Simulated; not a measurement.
# GeHF₃: single points with varied inputs

How do the results and run time of GeHF₃ respond when the settings are drawn wide?

Method: the settings change from run to run; program: unnamed code, Gaussian basis.

## 1. The geometry

The structure was relaxed beforehand with PBE0-D4 in a triple-zeta def2 set.

SMILES `[F][GeH]([F])[F]`, 5 atoms, charge 0, spin multiplicity 1.

Atoms are counted from 1 here; the program's logs count them from 0.

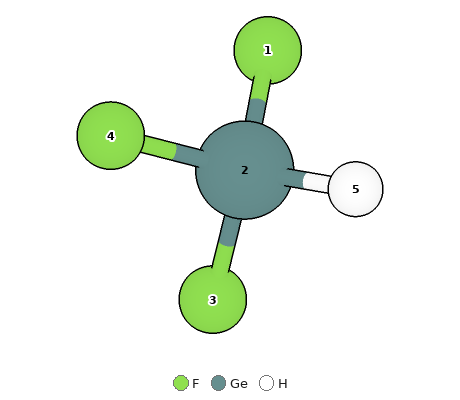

The structure; fluorine green, germanium teal, hydrogen white; atoms are numbered from 1 in the order of the file.

## 2. rPW86-PBE/aug-cc-pVTZ

The input, in.yaml:

```yaml
crystal:
  periodic: [false, false, false]
  atoms:
    - {symbol: F, position_ang: [-0.249762, -0.734065, 1.483023]}
    - {symbol: Ge, position_ang: [0.095565, -0.008659, -0.023333]}
    - {symbol: F, position_ang: [-0.673062, 1.515692, -0.011289]}
    - {symbol: F, position_ang: [-0.708078, -0.943959, -1.203991]}
    - {symbol: H, position_ang: [1.585239, 0.097291, -0.285708]}
basis:
  gaussian: {orbitals: aug-cc-pVTZ}
hamiltonian: {xc: {name: rPW86-PBE}}
output: {forces: true}
```

On the command line:

```console
dft run in.yaml --threads 2 --pin off --events-out ev --progress --plain --max-ram 22528MiB --backend cpu
```

Output:

```text
Functional definition: rPW86-PBE
  name "rPW86-PBE"
  cite "Murray, Lee & Langreth, J. Chem. Theory Comput. 5, 2754 (2009) doi:10.1021/ct900365q"
  cite "Perdew, Burke & Ernzerhof, Phys. Rev. Lett. 77, 3865 (1996) doi:10.1103/PhysRevLett.77.3865"
  parent pbe
  exchange = rpw86_x
  correlation = pbe_c
1117 factors; their error is unknown
mean field evaluation 1: about -64721.0419 eV, gradient 7.2e1 eV
mean field evaluation 2: about -64689.1685 eV, gradient 1.7e2 eV
mean field evaluation 4: about -64727.5124 eV, gradient 4.1e0 eV
mean field evaluation 8: about -64727.5383 eV, gradient 2.8e-2 eV
mean field evaluation 16: about -64727.5097 eV, gradient 7.6e-5 eV
mean field -64727.50970558 eV, -2378.6921077983 hartree, gradient 7.6e-5 eV, S^2 0.000000; 0 other end points of the search recorded, 0 dependent functions left out
the calculation of the forces begins
reference -64727.50982455 eV, -2378.6921121701 hartree; 30, 30 occupied and 190, 190 virtual orbitals, 1117 factors
Total energy: -64727.50982455 eV, -2378.6921121701 hartree
Atom 0 at    -0.249762    -0.734065     1.483023 Å, force    -0.203382    -0.479710     0.995018 eV/Å
Atom 1 at     0.095565    -0.008659    -0.023333 Å, force     1.004479     0.071593    -0.176988 eV/Å
Atom 2 at    -0.673062     1.515692    -0.011289 Å, force    -0.484134     1.013412     0.003399 eV/Å
Atom 3 at    -0.708078    -0.943959    -1.203991 Å, force    -0.507482    -0.618907    -0.787880 eV/Å
Atom 4 at     1.585239     0.097291    -0.285708 Å, force     0.190518     0.013611    -0.033548 eV/Å
Dipole moment:     0.483426     0.034367    -0.085143 e Å
```

It took 7 s on 2 threads of AMD EPYC 7R13, shared host.

Largest force 1.123 eV/Å, dipole 2.36 D.

## 3. BCCD(T)/ANO-RCC-VTZP

This run has multiplicity 3, finite nuclei.

Changes to in.yaml since step 2:

```diff
@@ -9,4 +9,5 @@
 basis:
-  gaussian: {orbitals: aug-cc-pVTZ}
-hamiltonian: {xc: {name: rPW86-PBE}}
-output: {forces: true}
+  gaussian: {orbitals: ANO-RCC-VTZP, nuclear_model: gaussian}
+magnetization: {spin_polarized: true, initial_magnetization: 2}
+hamiltonian: {xc: {name: HF}}
+correlation: {method: bccd_t}
```

On the command line:

```console
dft run in.yaml --threads 2 --pin off --events-out ev --progress --plain --max-ram 22528MiB --backend cuda --devices 0, --max-vram 18GiB
```

Output:

```text
Functional definition: HF
  name "HF"
  cite "Fock, Z. Phys. 61, 126 (1930) doi:10.1007/BF01340294"
  parent pbe
  exchange = exact_x
  correlation = 0
930 factors; integrals over basis functions are off by at most 8.8e-4 eV
mean field evaluation 1: about -65198.7707 eV, gradient 3.2e1 eV
mean field evaluation 2: about -65198.7790 eV, gradient 3.2e1 eV
mean field evaluation 4: about -65202.8774 eV, gradient 3.6e0 eV
mean field evaluation 8: about -65203.3410 eV, gradient 5.0e-1 eV
mean field evaluation 16: about -65201.0180 eV, gradient 2.6e1 eV
mean field evaluation 32: about -65201.1050 eV, gradient 4.7e0 eV
mean field evaluation 64: about -65202.5539 eV, gradient 2.2e0 eV
mean field evaluation 96: about -65201.7886 eV, gradient 1.8e-1 eV
mean field evaluation 128: about -65203.1510 eV, gradient 4.2e-3 eV
mean field evaluation 160: about -65202.2557 eV, gradient 5.4e-2 eV
mean field evaluation 192: about -65200.6230 eV, gradient 2.5e-3 eV
mean field evaluation 224: about -65200.5592 eV, gradient 2.4e0 eV
mean field evaluation 256: about -65201.0986 eV, gradient 1.5e-3 eV
mean field evaluation 288: about -65201.2378 eV, gradient 1.1e0 eV
mean field evaluation 320: about -65200.0492 eV, gradient 2.6e-1 eV
mean field evaluation 352: about -65199.5713 eV, gradient 2.4e-1 eV
mean field evaluation 384: about -65198.3232 eV, gradient 1.3e1 eV
mean field evaluation 416: about -65200.6223 eV, gradient 1.3e-1 eV
mean field evaluation 448: about -65203.0637 eV, gradient 8.6e-1 eV
mean field evaluation 480: about -65202.4769 eV, gradient 4.1e0 eV
mean field evaluation 512: about -65201.0986 eV, gradient 8.5e-4 eV
mean field -65203.35045777 eV, -2396.1789329048 hartree, gradient 5.6e-6 eV, S^2 2.012958; 15 other end points of the search recorded, 0 dependent functions left out
determinant -65203.35045777 eV, -2396.1789329048 hartree, with singles and doubles -65237.05210128 eV, -2397.4174454598 hartree
determinant -65203.15100826 eV, -2396.1716032704 hartree, with singles and doubles -65236.10620498 eV, -2397.3826844122 hartree
determinant -65202.80887853 eV, -2396.1590302348 hartree, with singles and doubles -65236.83532305 eV, -2397.4094790069 hartree
determinant -65202.80884620 eV, -2396.1590290468 hartree, with singles and doubles -65236.83527211 eV, -2397.4094771348 hartree
determinant -65202.25563667 eV, -2396.1386989713 hartree, with singles and doubles -65235.69269162 eV, -2397.3674880763 hartree
determinant -65202.25548483 eV, -2396.1386933916 hartree, with singles and doubles -65235.69421385 eV, -2397.3675440174 hartree
determinant -65201.79077521 eV, -2396.1216156278 hartree, with singles and doubles -65235.67000425 eV, -2397.3666543308 hartree
determinant -65201.09861484 eV, -2396.0961792032 hartree, with singles and doubles -65234.61161473 eV, -2397.3277592335 hartree
determinant -65200.62295000 eV, -2396.0786988430 hartree, with singles and doubles -65235.43089056 eV, -2397.3578670648 hartree
determinant -65200.61225961 eV, -2396.0783059784 hartree, with singles and doubles -65234.27774531 eV, -2397.3154897585 hartree
determinant -65200.05002193 eV, -2396.0576441246 hartree, with singles and doubles -65234.67169858 eV, -2397.3299672741 hartree
determinant -65203.35045777 eV, -2396.1789329048 hartree, with singles and doubles -65237.08560071 eV, -2397.4186765411 hartree
determinant -65202.80887853 eV, -2396.1590302348 hartree, with singles and doubles -65237.01179520 eV, -2397.4159642389 hartree
determinant -65202.80884620 eV, -2396.1590290468 hartree, with singles and doubles -65237.01178116 eV, -2397.4159637227 hartree
12 core orbitals not correlated: weight in the atoms' cores, before any rotation towards them, 1.000 or more for the frozen orbitals, at most 0.000 for the correlated occupied ones
reference -65203.35045777 eV, -2396.1789329048 hartree; 19, 17 occupied and 116, 118 virtual orbitals, 930 factors
second order -34.50534537 eV of doubles, -0.00000000 eV of singles
cycle   1  -33.56398520 eV  change    1.7e-1 eV  update   3.2e-2
cycle   2  -33.63338049 eV  change   -6.9e-2 eV  update   9.4e-3
cycle   3  -33.62857320 eV  change    4.8e-3 eV  update   5.5e-3
cycle   4  -33.62038792 eV  change    8.2e-3 eV  update   3.3e-3
cycle   5  -33.62259007 eV  change   -2.2e-3 eV  update   2.2e-3
cycle   6  -33.62331150 eV  change   -7.2e-4 eV  update   1.0e-3
cycle   7  -33.62225037 eV  change    1.1e-3 eV  update   6.6e-4
cycle   8  -33.62238288 eV  change   -1.3e-4 eV  update   3.3e-4
cycle   9  -33.62233725 eV  change    4.6e-5 eV  update   1.9e-4
cycle  10  -33.62230489 eV  change    3.2e-5 eV  update   8.7e-5
cycle  11  -33.62226566 eV  change    3.9e-5 eV  update   4.3e-5
perturbative correction -1.13882046 eV, -0.0418508800 hartree
Total energy: -65238.11154390 eV, -2397.4563792580 hartree
Relativity: scalar
```

Wall time 21 s (1 × H100 (card shared with other runs) with 2 threads of AMD EPYC 7R13, shared host); peak host memory 1.6 GiB.

⟨S²⟩ 2.013.

## 4. B97/def2-mTZVPP

Changes to in.yaml since step 3:

```diff
@@ -9,5 +9,4 @@
 basis:
-  gaussian: {orbitals: ANO-RCC-VTZP, nuclear_model: gaussian}
-magnetization: {spin_polarized: true, initial_magnetization: 2}
-hamiltonian: {xc: {name: HF}}
-correlation: {method: bccd_t}
+  gaussian: {orbitals: def2-mTZVPP}
+hamiltonian: {xc: {name: B97}}
+output: {forces: true}
```

On the command line:

```console
dft run in.yaml --threads 2 --pin off --events-out ev --progress --plain --max-ram 22528MiB --backend cpu
```

Output:

```text
Functional definition: B97
  name "B97"
  cite "Becke, J. Chem. Phys. 107, 8554 (1997) doi:10.1063/1.475007"
  parameter cx = 0.1943
  parameter cx0 = 0.8094
  parameter cx1 = 0.5073
  parameter cx2 = 0.7481
  parameter css0 = 0.1737
  parameter css1 = 2.3487
  parameter css2 = -2.4868
  parameter cos0 = 0.9454
  parameter cos1 = 0.7471
  parameter cos2 = -4.5961
  exchange = spin_sum(e_x_unif_s*poly(b97_u_x, cx0, cx1, cx2)) + cx*exact_x
  correlation = spin_sum(e_c_pw_same_spin*poly(b97_u_same, css0, css1, css2))
      + integral(e_c_pw_opposite_spin*poly(b97_u_opposite, cos0, cos1, cos2))
898 factors; their error is unknown
mean field evaluation 1: about -64680.9092 eV, gradient 6.2e1 eV
mean field evaluation 2: about -64669.4802 eV, gradient 1.1e2 eV
mean field evaluation 4: about -64685.9545 eV, gradient 6.3e-1 eV
mean field evaluation 8: about -64686.1353 eV, gradient 8.0e-2 eV
mean field -64686.13527947 eV, -2377.1716256832 hartree, gradient 3.6e-5 eV, S^2 0.000000; 0 other end points of the search recorded, 0 dependent functions left out
the calculation of the forces begins
reference -64686.13529388 eV, -2377.1716262127 hartree; 30, 30 occupied and 83, 83 virtual orbitals, 898 factors
Total energy: -64686.13529388 eV, -2377.1716262127 hartree
Atom 0 at    -0.249762    -0.734065     1.483023 Å, force    -0.097313    -0.228631     0.474027 eV/Å
Atom 1 at     0.095565    -0.008659    -0.023333 Å, force     0.550384     0.039299    -0.096990 eV/Å
Atom 2 at    -0.673062     1.515692    -0.011289 Å, force    -0.230969     0.482744     0.001666 eV/Å
Atom 3 at    -0.708078    -0.943959    -1.203991 Å, force    -0.242156    -0.294905    -0.375174 eV/Å
Atom 4 at     1.585239     0.097291    -0.285708 Å, force     0.020053     0.001494    -0.003529 eV/Å
Dipole moment:     0.496619     0.035305    -0.087467 e Å
```

Wall time 2.8 s (2 threads of AMD EPYC 7R13, shared host).

Largest force 0.560 eV/Å, dipole 2.43 D.

## 5. BHLYP/def2-SVPD

This run has density fitting with def2-universal-jkfit.

Changes to in.yaml since step 4:

```diff
@@ -9,4 +9,3 @@
 basis:
-  gaussian: {orbitals: def2-mTZVPP}
-hamiltonian: {xc: {name: B97}}
-output: {forces: true}
+  gaussian: {orbitals: def2-SVPD, fitting: {mean_field: def2-universal-jkfit}}
+hamiltonian: {xc: {name: BHLYP}}
```

Launched as before.

Output:

```text
Functional definition: BHLYP
  name "BHLYP"
  cite "Becke, J. Chem. Phys. 98, 1372 (1993) doi:10.1063/1.464304"
  cite "Becke, Phys. Rev. A 38, 3098 (1988) doi:10.1103/PhysRevA.38.3098"
  cite "Lee, Yang & Parr, Phys. Rev. B 37, 785 (1988) doi:10.1103/PhysRevB.37.785"
  parameter a = 0.5
  exchange = (1 - a)*b88_x + a*exact_x
  correlation = lyp_c
515 factors; integrals over basis functions are off by at most 3.4e-1 eV
mean field evaluation 1: about -64667.2272 eV, gradient 5.3e1 eV
mean field evaluation 2: about -64664.9354 eV, gradient 6.8e1 eV
mean field evaluation 4: about -64671.5562 eV, gradient 3.8e-1 eV
mean field evaluation 8: about -64671.5585 eV, gradient 3.4e-3 eV
mean field -64671.55845601 eV, -2376.6359373018 hartree, gradient 5.5e-5 eV, S^2 0.000000; 0 other end points of the search recorded, 0 dependent functions left out
reference -64671.55862631 eV, -2376.6359435599 hartree; 30, 30 occupied and 85, 85 virtual orbitals, 515 factors
Total energy: -64671.55862631 eV, -2376.6359435599 hartree
```

It took 1.1 s on 2 threads of AMD EPYC 7R13, shared host.

## 6. HSE06/6-31G*

Set apart from the defaults: atoms shaken by 0.03 Å, D3(BJ) with three-body dispersion.

The input, in.yaml:

```yaml
crystal:
  periodic: [false, false, false]
  atoms:
    - {symbol: F, position_ang: [-0.227734, -0.760753, 1.519678]}
    - {symbol: Ge, position_ang: [0.083533, -0.030191, -0.009699]}
    - {symbol: F, position_ang: [-0.634572, 1.532903, 0.027907]}
    - {symbol: F, position_ang: [-0.742141, -0.994530, -1.160935]}
    - {symbol: H, position_ang: [1.584490, 0.107326, -0.296588]}
basis:
  gaussian: {orbitals: "6-31G*"}
hamiltonian: {xc: {name: HSE06}, dispersion: d3bjatm}
output: {forces: true}
```

Launched as before.

Output:

```text
Functional definition: HSE06
  name "HSE06"
  cite "Heyd, Scuseria & Ernzerhof, J. Chem. Phys. 118, 8207 (2003) doi:10.1063/1.1564060"
  cite "Krukau, Vydrov, Izmaylov & Scuseria, J. Chem. Phys. 125, 224106 (2006) doi:10.1063/1.2404663"
  cite "Heyd & Scuseria, J. Chem. Phys. 120, 7274 (2004) doi:10.1063/1.1668634"
  cite "Ernzerhof & Perdew, J. Chem. Phys. 109, 3313 (1998) doi:10.1063/1.476928"
  cite "Perdew, Burke & Ernzerhof, Phys. Rev. Lett. 77, 3865 (1996) doi:10.1103/PhysRevLett.77.3865"
  parent pbe
  parameter a = 0.25
  parameter omega = 0.11/bohr
  # The whole range is PBE's own exchange, as in plane waves. The composition of these papers is wPBEh.
  exchange = pbe_x - a*pbe_x_sr(omega) + a*exact_x_sr(omega)
  correlation = pbe_c
717 factors; integrals over basis functions are off by at most 6.0e-4 eV
64 factors; integrals over basis functions are off by at most 3.1e-7 eV
mean field evaluation 1: about -64661.2226 eV, gradient 5.0e1 eV
mean field evaluation 2: about -64654.1829 eV, gradient 8.6e1 eV
mean field evaluation 4: about -64664.8396 eV, gradient 9.1e-1 eV
mean field evaluation 8: about -64664.8906 eV, gradient 1.4e-1 eV
mean field evaluation 16: about -64664.8907 eV, gradient 3.8e-5 eV
mean field -64664.89067986 eV, -2376.3909010476 hartree, gradient 3.8e-5 eV, S^2 0.000000; 0 other end points of the search recorded, 0 dependent functions left out
the calculation of the forces begins
reference -64664.89072161 eV, -2376.3909025820 hartree; 30, 30 occupied and 52, 52 virtual orbitals, 717 factors
Total energy: -64664.92865691 eV, -2376.3922966786 hartree
Atom 0 at    -0.227734    -0.760753     1.519678 Å, force     0.071927     0.195686    -0.374410 eV/Å
Atom 1 at     0.083533    -0.030191    -0.009699 Å, force     0.002670     0.101910     0.353782 eV/Å
Atom 2 at    -0.634572     1.532903     0.027907 Å, force     0.012120    -0.360531    -0.051888 eV/Å
Atom 3 at    -0.742141    -0.994530    -1.160935 Å, force     0.060309     0.173827     0.077124 eV/Å
Atom 4 at     1.584490     0.107326    -0.296588 Å, force    -0.147026    -0.110891    -0.004607 eV/Å
Dipole moment:     0.458105     0.027452    -0.116667 e Å
```

Wall time 1.5 s (2 threads of AMD EPYC 7R13, shared host).

Largest force 0.429 eV/Å, dipole 2.27 D.

(Continued in part 2 of 2.)
